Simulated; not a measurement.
# InSb: a line through a two-coordinate scan

One line of a two-coordinate grid on InSb (Pmm2, No. 25; 2 atoms in the cell): volume per atom at fixed shape is varied, at shift of Sb2 along [0 0 1] = 0.15 Å.

Program: an electronic-structure code. Level of theory: DFT PBEsol, scalar-relativistic, plane waves, PAW. These are calculated values, not measurements.

14 further runs of the same task are left out: 14 set aside as unsound or not needed. Runs told in other sessions of the task aren't counted.

## 1. The structure to begin with

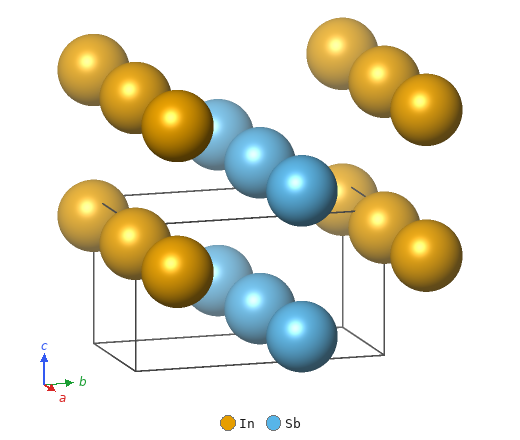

The starting structure, seen slightly off an axis (indium amber, antimony blue). 2×1×2 cells are drawn. Atoms on the faces are drawn again on the opposite ones.

Coordinates:

```
CELL_PARAMETERS angstrom
3.01735 0.00000 0.00000
0.00000 5.58742 0.00000
0.00000 0.00000 3.19532
ATOMIC_POSITIONS crystal
In 0.00000 0.00000 0.87480
Sb 0.00000 0.50000 0.37520
```

It goes back to an entry of the Materials Project, which need not be the stable form.

This cell was relaxed beforehand with the same method: volume 26.94 Å³/atom, gap on the mesh none (metal).

## 2. What is varied

Atoms count from 1 in the order of the input.

The energy is mapped over a free internal coordinate and the cell.

First coordinate, shift of Sb2 along [0 0 1], its symmetry partners moved as symmetry demands (measured in the relaxed cell): 7 values from −0.15 Å. Second coordinate, volume per atom at fixed shape: 7 values from 24.78 to 29.09 Å³.

Nothing else is relaxed (all other coordinates fixed). Energies count from the relaxed crystal. Points are written as (first, second).

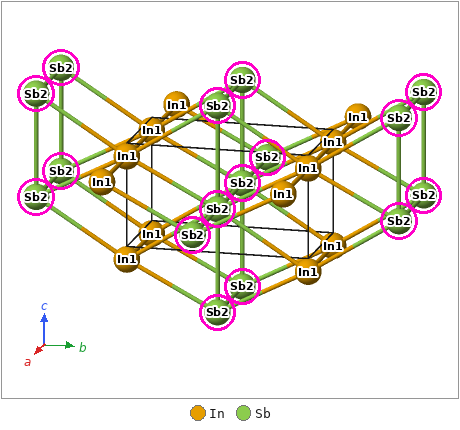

The geometry at (0.15 Å, 24.78 Å³). Rings mark the moved atoms.

## 3. The run at (0.15 Å, 24.78 Å³)

input.yaml

```yaml
crystal:
  lattice:
    - [2.934624322, 0.0, 0.0]
    - [0.0, 5.4342305129, 0.0]
    - [0.0, 0.0, 3.1077117398]
  atoms:
    - { symbol: In, position: [0.0, 0.0, 0.8748044108] }
    - { symbol: Sb, position: [0.0, 0.5, 0.422139249] }
basis:
  ecutwfc: 420
kpoints:
  mp_grid: { grid: [14, 8, 14] }
hamiltonian:
  xc: pbesol
  pseudopotentials: { kind: paw, paw: { folder: soft_1 } }
scf:
  occupations: { method: gaussian, width: 0.15 }
output:
  forces: true
  stress: true
  eigenvalues: true
```

Run with:

```
> dft run input.yaml --threads 2 --pin off --max-ram 4096MiB --backend cpu --events-out ev --progress --plain --runs-dir out
```

What it wrote, shortened:

```text
Warning: <dir> the record states the generating functional pbe (its physics header spells it `PBE`), which answers neither for hamiltonian.xc's functional nor for the pbesol family's — results may be inconsistent (PPs are generated against a specific XC)
[...]
Warning: RAYON_NUM_THREADS=2 ignored (pool sized by the plan → 2); use --threads N
[...]
Pseudopotentials: kind: paw
Pseudopotential: In, paw, valence charge 13, recommended cutoff 420 eV (normal), <dir>
Pseudopotential: Sb, paw, valence charge 15, recommended cutoff 420 eV (normal), <dir>
Functional definition: PBEsol
[...]
Crystal: 2 atoms, lattice volume = 49.560 Å³
Basis set: ecut = 420 eV, 957 PW (Γ), exchange–correlation on 40×80×48 points (8 copies of the dense FFT grid, shifted against one another)
Bands: 18, of which v1, the nominal top of the filled ones, is band 14 counted from 1 (13 counted from 0)
Symmetry: 4 space group operations
Space group: Pmm2 (ITA 25), of the structure as read, at distance tolerance 3.7e-5 Å
k-points: 320 of 1568 (time reversal used)
[...]
SCF iter   1: F=—  HF=-11933.725386 eV  |F-HF|=—  |Δ(HF+E_count)|=         —  Δρ=2.37e-2  dr2=9.75e-1  ethr=3.10e-3  ⟨swp⟩=5.8  Hψ=29306  notcnv=0
[...]
SCF iter   8: F=-11933.472507 eV  HF=-11933.472507 eV  |F-HF|=6.58e-9  |Δ(HF+E_count)|=   2.60e-8  Δρ=4.09e-6  dr2=1.37e-8  ethr=3.57e-10  ⟨swp⟩=6.9  Hψ=25951  notcnv=0
[...]
SCF converged after 8 iterations
Free energy (F): -11933.472507 eV
[...]
E sigma→0 (E₀):  -11933.466269 eV
Entropy (-TS):   -0.012477 eV (-6.238 meV/atom)
Fermi energy:    11.923682 eV
[...]
--- Forces (eV/Å), atoms counted from 1 ---
  atom   1  In     0.00000000     0.00000000     0.07562191
  atom   2  Sb     0.00000000    -0.00000000    -0.07561645
[...]
--- Stress (GPa, compression-positive) ---
        5.655761       0.000000       0.000000
        0.000000       5.594342       0.000000
        0.000000       0.000000       5.508397
  P = ⅓ Tr σ = 5.5862 GPa (55.862 kbar)
--- Band table (eV; the first three rows and the last of 320) ---
  k-point 0: bands = ["-17.3655", "-17.2169", "-17.1451", "-17.1146", "-17.1109", "-3.0444", "-2.8251", "-2.4601", "-2.3269", "-2.2372", "-0.6130", "5.4733", "6.6737", "14.8521", "16.7390", "18.8921", "19.6609", "20.6752"]
[...]
```

It took 24 s on 2 threads of Arm Neoverse N1, shared host; peak memory 0.54 GiB.

On the map this point reads 36.9 meV/atom.

## 4. Grid point (0.15 Å, 25.50 Å³)

Edit input.yaml of step 3 so:

```diff
@@ -2,5 +2,5 @@
   lattice:
-    - [2.934624322, 0.0, 0.0]
-    - [0.0, 5.4342305129, 0.0]
-    - [0.0, 0.0, 3.1077117398]
+    - [2.9627371847, 0.0, 0.0]
+    - [0.0, 5.4862888889, 0.0]
+    - [0.0, 0.0, 3.1374827306]
   atoms:
```

Run with:

```
> dft run input.yaml --threads 2 --pin off --max-ram 4096MiB --backend cpu --events-out ev --progress --plain --runs-dir out
```

What it wrote, shortened:

```text
Warning: <dir> the record states the generating functional pbe (its physics header spells it `PBE`), which answers neither for hamiltonian.xc's functional nor for the pbesol family's — results may be inconsistent (PPs are generated against a specific XC)
[...]
Warning: RAYON_NUM_THREADS=2 ignored (pool sized by the plan → 2); use --threads N
[...]
[... 4 set-up lines as earlier in the session ...]
[...]
Crystal: 2 atoms, lattice volume = 50.998 Å³
Basis set: ecut = 420 eV, 1013 PW (Γ), exchange–correlation on 40×80×48 points (8 copies of the dense FFT grid, shifted against one another)
Bands: 18, of which v1, the nominal top of the filled ones, is band 14 counted from 1 (13 counted from 0)
[... 2 set-up lines as earlier in the session ...]
k-points: 320 of 1568 (time reversal used)
[...]
SCF iter   1: F=—  HF=-11933.765038 eV  |F-HF|=—  |Δ(HF+E_count)|=         —  Δρ=2.31e-2  dr2=9.79e-1  ethr=3.10e-3  ⟨swp⟩=5.8  Hψ=29306  notcnv=0
[...]
SCF iter   8: F=-11933.512863 eV  HF=-11933.512863 eV  |F-HF|=3.27e-9  |Δ(HF+E_count)|=   4.05e-8  Δρ=4.07e-6  dr2=1.22e-8  ethr=3.57e-10  ⟨swp⟩=6.9  Hψ=25886  notcnv=0
[...]
SCF converged after 8 iterations
Free energy (F): -11933.512863 eV
[...]
E sigma→0 (E₀):  -11933.506546 eV
Entropy (-TS):   -0.012635 eV (-6.317 meV/atom)
Fermi energy:    11.456620 eV
[...]
--- Forces (eV/Å), atoms counted from 1 ---
  atom   1  In     0.00000000     0.00000000     0.06302144
  atom   2  Sb    -0.00000000     0.00000000    -0.06301844
[...]
--- Stress (GPa, compression-positive) ---
        3.457190       0.000000       0.000000
        0.000000       3.541079      -0.000000
        0.000000      -0.000000       3.386640
  P = ⅓ Tr σ = 3.4616 GPa (34.616 kbar)
--- Band table (eV; the first three rows and the last of 320) ---
  k-point 0: bands = ["-17.7799", "-17.6422", "-17.5782", "-17.5524", "-17.5468", "-3.4432", "-3.2322", "-2.8993", "-2.7743", "-2.6930", "-0.8639", "5.0754", "6.3813", "14.3207", "16.1596", "18.3419", "18.9976", "20.0382"]
[...]
```

It took 25 s on 2 threads of Arm Neoverse N1, shared host; peak memory 0.55 GiB.

Energy on the map's scale: 16.7 meV/atom.

## 5. Point (0.15 Å, 26.22 Å³)

Edit input.yaml of step 4 so:

```diff
@@ -2,5 +2,5 @@
   lattice:
-    - [2.9627371847, 0.0, 0.0]
-    - [0.0, 5.4862888889, 0.0]
-    - [0.0, 0.0, 3.1374827306]
+    - [2.9902884036, 0.0, 0.0]
+    - [0.0, 5.5373072333, 0.0]
+    - [0.0, 0.0, 3.1666589511]
   atoms:
```

Run with:

```
> dft run input.yaml --threads 2 --pin off --max-ram 4096MiB --backend cpu --events-out ev --progress --plain --runs-dir out
```

What it wrote, shortened:

```text
Warning: <dir> the record states the generating functional pbe (its physics header spells it `PBE`), which answers neither for hamiltonian.xc's functional nor for the pbesol family's — results may be inconsistent (PPs are generated against a specific XC)
[...]
Warning: RAYON_NUM_THREADS=2 ignored (pool sized by the plan → 2); use --threads N
[...]
[... 4 set-up lines as earlier in the session ...]
[...]
Crystal: 2 atoms, lattice volume = 52.434 Å³
Basis set: ecut = 420 eV, 1029 PW (Γ), exchange–correlation on 40×80×48 points (8 copies of the dense FFT grid, shifted against one another)
Bands: 18, of which v1, the nominal top of the filled ones, is band 14 counted from 1 (13 counted from 0)
[... 2 set-up lines as earlier in the session ...]
k-points: 320 of 1568 (time reversal used)
[...]
SCF iter   1: F=—  HF=-11933.786630 eV  |F-HF|=—  |Δ(HF+E_count)|=         —  Δρ=2.26e-2  dr2=9.83e-1  ethr=3.10e-3  ⟨swp⟩=5.8  Hψ=29240  notcnv=0
[...]
SCF iter   8: F=-11933.535554 eV  HF=-11933.535554 eV  |F-HF|=2.13e-9  |Δ(HF+E_count)|=   2.78e-8  Δρ=4.12e-6  dr2=1.19e-8  ethr=3.57e-10  ⟨swp⟩=7.2  Hψ=26277  notcnv=0
[...]
SCF converged after 8 iterations
Free energy (F): -11933.535554 eV
[...]
E sigma→0 (E₀):  -11933.529052 eV
Entropy (-TS):   -0.013003 eV (-6.502 meV/atom)
Fermi energy:    11.016091 eV
[...]
--- Forces (eV/Å), atoms counted from 1 ---
  atom   1  In     0.00000000     0.00000000     0.05175604
  atom   2  Sb     0.00000000    -0.00000000    -0.05175484
[...]
--- Stress (GPa, compression-positive) ---
        1.576317       0.000000       0.000000
        0.000000       1.794080       0.000000
        0.000000       0.000000       1.578007
  P = ⅓ Tr σ = 1.6495 GPa (16.495 kbar)
--- Band table (eV; the first three rows and the last of 320) ---
  k-point 0: bands = ["-18.1730", "-18.0450", "-17.9880", "-17.9664", "-17.9590", "-3.8244", "-3.6211", "-3.3166", "-3.1995", "-3.1258", "-1.1008", "4.7001", "6.1057", "13.8176", "15.6102", "17.8218", "18.3692", "19.4324"]
[...]
```

Wall time 24 s (2 threads of Arm Neoverse N1, shared host); peak memory 0.55 GiB.

That is 5.4 meV/atom from the zero.

## 6. The run at (0.15 Å, 26.94 Å³)

Edit input.yaml of step 5 so:

```diff
@@ -2,5 +2,5 @@
   lattice:
-    - [2.9902884036, 0.0, 0.0]
-    - [0.0, 5.5373072333, 0.0]
-    - [0.0, 0.0, 3.1666589511]
+    - [3.0173528405, 0.0, 0.0]
+    - [0.0, 5.5874241725, 0.0]
+    - [0.0, 0.0, 3.1953196787]
   atoms:
```

Run with:

```
> dft run input.yaml --threads 2 --pin off --max-ram 4096MiB --backend cpu --events-out ev --progress --plain --runs-dir out
```

What it wrote, shortened:

```text
[...]
SCF converged after 8 iterations
Free energy (F): -11933.543238 eV
[...]
E sigma→0 (E₀):  -11933.536437 eV
Entropy (-TS):   -0.013603 eV (-6.802 meV/atom)
Fermi energy:    10.598878 eV
[...]
--- Forces (eV/Å), atoms counted from 1 ---
  atom   1  In    -0.00000000     0.00000000     0.04167307
  atom   2  Sb     0.00000000    -0.00000000    -0.04167254
[...]
--- Stress (GPa, compression-positive) ---
       -0.023858      -0.000000       0.000000
       -0.000000       0.302674       0.000000
        0.000000       0.000000       0.037653
  P = ⅓ Tr σ = 0.1055 GPa (1.055 kbar)
--- Band table (eV; the first three rows and the last of 320) ---
  k-point 0: bands = ["-18.5467", "-18.4275", "-18.3769", "-18.3589", "-18.3497", "-4.1896", "-3.9937", "-3.7144", "-3.6050", "-3.5383", "-1.3251", "4.3447", "5.8451", "13.3398", "15.0875", "17.3284", "17.7721", "18.8547"]
[...]
```

Wall time 27 s (2 threads of Arm Neoverse N1, shared host); peak memory 0.56 GiB.

Energy on the map's scale: 1.5 meV/atom.

## 7. Point (0.15 Å, 27.65 Å³)

Edit input.yaml of step 6 so:

```diff
@@ -2,5 +2,5 @@
   lattice:
-    - [3.0173528405, 0.0, 0.0]
-    - [0.0, 5.5874241725, 0.0]
-    - [0.0, 0.0, 3.1953196787]
+    - [3.0439538574, 0.0, 0.0]
+    - [0.0, 5.6366829675, 0.0]
+    - [0.0, 0.0, 3.2234896533]
   atoms:
```

Run with:

```
> dft run input.yaml --threads 2 --pin off --max-ram 4096MiB --backend cpu --events-out ev --progress --plain --runs-dir out
```

What it wrote, shortened:

```text
Warning: <dir> the record states the generating functional pbe (its physics header spells it `PBE`), which answers neither for hamiltonian.xc's functional nor for the pbesol family's — results may be inconsistent (PPs are generated against a specific XC)
[...]
Warning: RAYON_NUM_THREADS=2 ignored (pool sized by the plan → 2); use --threads N
[...]
[... 4 set-up lines as earlier in the session ...]
[...]
Crystal: 2 atoms, lattice volume = 55.308 Å³
Basis set: ecut = 420 eV, 1067 PW (Γ), exchange–correlation on 48×80×48 points (8 copies of the dense FFT grid, shifted against one another)
Bands: 18, of which v1, the nominal top of the filled ones, is band 14 counted from 1 (13 counted from 0)
[... 1 set-up line as earlier in the session ...]
Space group: Pmm2 (ITA 25), of the structure as read, at distance tolerance 3.8e-5 Å
k-points: 320 of 1568 (time reversal used)
[...]
SCF iter   1: F=—  HF=-11933.785879 eV  |F-HF|=—  |Δ(HF+E_count)|=         —  Δρ=2.16e-2  dr2=9.87e-1  ethr=3.10e-3  ⟨swp⟩=5.8  Hψ=29090  notcnv=0
[...]
SCF iter   8: F=-11933.538143 eV  HF=-11933.538143 eV  |F-HF|=3.83e-9  |Δ(HF+E_count)|=   1.31e-8  Δρ=4.26e-6  dr2=1.60e-8  ethr=3.57e-10  ⟨swp⟩=7.4  Hψ=26864  notcnv=0
[...]
SCF converged after 8 iterations
Free energy (F): -11933.538143 eV
[...]
E sigma→0 (E₀):  -11933.530950 eV
Entropy (-TS):   -0.014386 eV (-7.193 meV/atom)
Fermi energy:    10.203025 eV
[...]
--- Forces (eV/Å), atoms counted from 1 ---
  atom   1  In    -0.00000000     0.00000000     0.03278721
  atom   2  Sb     0.00000000    -0.00000000    -0.03278732
[...]
--- Stress (GPa, compression-positive) ---
       -1.374253       0.000000       0.000000
        0.000000      -0.970452       0.000000
        0.000000       0.000000      -1.272397
  P = ⅓ Tr σ = -1.2057 GPa (-12.057 kbar)
--- Band table (eV; the first three rows and the last of 320) ---
  k-point 0: bands = ["-18.9024", "-18.7911", "-18.7462", "-18.7314", "-18.7206", "-4.5399", "-4.3506", "-4.0938", "-3.9920", "-3.9316", "-1.5381", "4.0078", "5.5984", "12.8856", "14.5898", "16.8594", "17.2040", "18.3036"]
[...]
```

Wall time 26 s (2 threads of Arm Neoverse N1, shared host); peak memory 0.57 GiB.

That is 4.1 meV/atom from the zero.

## 8. Variant: xc rpbe, ecutwfc left out

Edit input.yaml of step 7 so:

```diff
@@ -8,4 +8,2 @@
     - { symbol: Sb, position: [0.0, 0.5, 0.422139249] }
-basis:
-  ecutwfc: 420
 kpoints:
@@ -13,3 +11,3 @@
 hamiltonian:
-  xc: pbesol
+  xc: rpbe
   pseudopotentials: { kind: paw, paw: { folder: soft_1 } }
@@ -19,3 +17,3 @@
   forces: true
+  eigenvalues: true
   stress: true
-  eigenvalues: true
```

Run with:

```
> dft run input.yaml --threads 2 --pin off --max-ram 4096MiB --backend cpu --events-out ev --progress --plain --runs-dir out
```

What it wrote, shortened:

```text
Warning: RAYON_NUM_THREADS=2 ignored (pool sized by the plan → 2); use --threads N
[...]
[... 3 set-up lines as earlier in the session ...]
Functional definition: RPBE
[...]
Crystal: 2 atoms, lattice volume = 55.308 Å³
Basis set: ecut = 420 eV, 1067 PW (Γ), exchange–correlation on 48×80×48 points (8 copies of the dense FFT grid, shifted against one another)
Bands: 18, of which v1, the nominal top of the filled ones, is band 14 counted from 1 (13 counted from 0)
[... 2 set-up lines as earlier in the session ...]
k-points: 320 of 1568 (time reversal used)
[...]
SCF iter   1: F=—  HF=-12099.637242 eV  |F-HF|=—  |Δ(HF+E_count)|=         —  Δρ=2.19e-2  dr2=9.12e-1  ethr=3.10e-3  ⟨swp⟩=5.7  Hψ=28993  notcnv=0
[...]
SCF iter   8: F=-12099.435514 eV  HF=-12099.435514 eV  |F-HF|=1.39e-8  |Δ(HF+E_count)|=   3.31e-7  Δρ=6.80e-6  dr2=4.66e-8  ethr=3.57e-10  ⟨swp⟩=7.5  Hψ=28971  notcnv=0
[...]
SCF converged after 8 iterations
Free energy (F): -12099.435514 eV
[...]
E sigma→0 (E₀):  -12099.428335 eV
Entropy (-TS):   -0.014358 eV (-7.179 meV/atom)
Fermi energy:    10.496714 eV
[...]
--- Forces (eV/Å), atoms counted from 1 ---
  atom   1  In    -0.00000000     0.00000000     0.04980571
  atom   2  Sb     0.00000000    -0.00000000    -0.04980094
[...]
--- Stress (GPa, compression-positive) ---
        3.047585      -0.000000       0.000000
       -0.000000       3.501734       0.000000
        0.000000       0.000000       3.144109
  P = ⅓ Tr σ = 3.2311 GPa (32.311 kbar)
--- Band table (eV; the first three rows and the last of 320) ---
  k-point 0: bands = ["-18.7593", "-18.6488", "-18.6061", "-18.5933", "-18.5801", "-4.3879", "-4.2003", "-3.9506", "-3.8495", "-3.7920", "-1.2303", "4.3409", "5.8831", "13.1923", "14.9021", "17.1221", "17.5441", "18.6168"]
[...]
```

Run time: 27 s. Hardware: 2 threads of Arm Neoverse N1, shared host; peak memory 0.57 GiB.

| run | ending | energy change | pressure (GPa) | gap (eV) | force (eV/Å) | cycles | time |
| --- | --- | --- | --- | --- | --- | --- | --- |
| step 7 | converged | - | -1.2 | 0.00 | 0.03 | 8 | 26 s |
| variant | converged | not comparable | 3.2 | 0.00 | 0.05 | 8 | 27 s |

A change of functional puts the total energy on another scale; the pressure goes from -1.2 to 3.2 GPa. At this fixed cell a higher pressure means that this functional prefers a larger volume than the reference.

## 9. Point (0.15 Å, 28.37 Å³)

Edit input.yaml of step 7 so:

```diff
@@ -2,5 +2,5 @@
   lattice:
-    - [3.0439538574, 0.0, 0.0]
-    - [0.0, 5.6366829675, 0.0]
-    - [0.0, 0.0, 3.2234896533]
+    - [3.0700731893, 0.0, 0.0]
+    - [0.0, 5.6850497957, 0.0]
+    - [0.0, 0.0, 3.2511495325]
   atoms:
```

Run with:

```
> dft run input.yaml --threads 2 --pin off --max-ram 4096MiB --backend cpu --events-out ev --progress --plain --runs-dir out
```

What it wrote, shortened:

```text
[...]
SCF converged after 8 iterations
Free energy (F): -11933.522229 eV
[...]
E sigma→0 (E₀):  -11933.514612 eV
Entropy (-TS):   -0.015233 eV (-7.617 meV/atom)
Fermi energy:    9.827544 eV
[...]
--- Forces (eV/Å), atoms counted from 1 ---
  atom   1  In     0.00000000     0.00000000     0.02508064
  atom   2  Sb     0.00000000     0.00000000    -0.02508060
[...]
--- Stress (GPa, compression-positive) ---
       -2.507208       0.000000       0.000000
        0.000000      -2.053249       0.000000
        0.000000       0.000000      -2.386383
  P = ⅓ Tr σ = -2.3156 GPa (-23.156 kbar)
--- Band table (eV; the first three rows and the last of 320) ---
  k-point 0: bands = ["-19.2408", "-19.1367", "-19.0968", "-19.0849", "-19.0725", "-4.8756", "-4.6921", "-4.4555", "-4.3612", "-4.3065", "-1.7404", "3.6884", "5.3648", "12.4538", "14.1159", "16.4134", "16.6637", "17.7783"]
[...]
```

Run time: 27 s. Hardware: 2 threads of Arm Neoverse N1, shared host; peak memory 0.58 GiB.

On the map this point reads 12.0 meV/atom.

## 10. Grid point (0.15 Å, 29.09 Å³)

Edit input.yaml of step 9 so:

```diff
@@ -2,5 +2,5 @@
   lattice:
-    - [3.0700731893, 0.0, 0.0]
-    - [0.0, 5.6850497957, 0.0]
-    - [0.0, 0.0, 3.2511495325]
+    - [3.0957554942, 0.0, 0.0]
+    - [0.0, 5.7326073532, 0.0]
+    - [0.0, 0.0, 3.2783466084]
   atoms:
```

Run with:

```
> dft run input.yaml --threads 2 --pin off --max-ram 4096MiB --backend cpu --events-out ev --progress --plain --runs-dir out
```

What it wrote, shortened:

```text
[...]
SCF converged after 8 iterations
Free energy (F): -11933.497144 eV
[...]
E sigma→0 (E₀):  -11933.489118 eV
Entropy (-TS):   -0.016052 eV (-8.026 meV/atom)
Fermi energy:    9.470765 eV
[...]
--- Forces (eV/Å), atoms counted from 1 ---
  atom   1  In    -0.00000000     0.00000000     0.01831041
  atom   2  Sb     0.00000000    -0.00000000    -0.01830983
[...]
--- Stress (GPa, compression-positive) ---
       -3.460270      -0.000000       0.000000
       -0.000000      -2.971665       0.000000
        0.000000       0.000000      -3.337904
  P = ⅓ Tr σ = -3.2566 GPa (-32.566 kbar)
--- Band table (eV; the first three rows and the last of 320) ---
  k-point 0: bands = ["-19.5633", "-19.4656", "-19.4303", "-19.4211", "-19.4072", "-5.1979", "-5.0198", "-4.8012", "-4.7142", "-4.6648", "-1.9330", "3.3847", "5.1431", "12.0426", "13.6641", "15.9881", "16.1489", "17.2773"]
[...]
```

Wall time 27 s (2 threads of Arm Neoverse N1, shared host); peak memory 0.58 GiB.

Energy on the map's scale: 24.6 meV/atom.

## 11. The line in numbers

```
volume per atom at fixed shape (Å³)  step  energy (meV/atom)  slope (meV/atom per Å³)  pressure (GPa)  largest force on an atom (eV/Å)
                              24.78     3               36.9                    −34.9             5.6                            0.076
                              25.50     4               16.7                    −21.6             3.5                            0.063
                              26.22     5                5.4                    −10.3             1.6                            0.052
                              26.94     6                1.5                     −0.7             0.1                            0.042
                              27.65     7                4.1                      7.5            −1.2                            0.033
                              28.37     9               12.0                     14.5            −2.3                            0.025
                              29.09    10               24.6                     20.3            −3.3                            0.018
```

Energies count from the relaxed crystal. Slopes come from the forces (and the stress, where the cell changes), not from differences of energies.

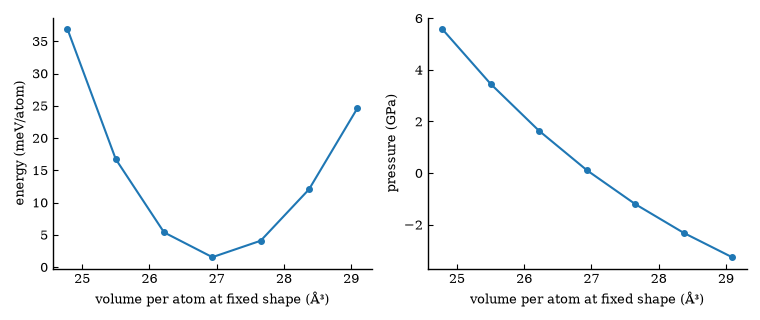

Energy and pressure along the line.

| run | outcome |
| --- | --- |
| step 8, run with xc rpbe, ecutwfc left out (against step 7) | converged; the pressure goes from -1.2 to 3.2 GPa |

In words: The lowest point computed on the line is at 26.94 Å³, 1.5 meV/atom from the zero. Energies and slopes round the minimum, fitted together, put the minimum at 26.989 Å³, with a curvature of about 12 meV/atom per (Å³)². V·d²E/dV² there is about 53 GPa, a bulk modulus under this line's constraint. The well is lopsided: two grid steps out, the energy rises by 15.2 meV/atom towards smaller values and 10.5 meV/atom towards larger ones. The highest point computed, at 24.78 Å³, lies 35.4 meV/atom above the lowest. This is one cut through a surface in two coordinates; the map's lowest point lies off it. A rigid map gives upper bounds: relaxing the other coordinates can only lower a point. Spin-orbit coupling is left out for Sb.
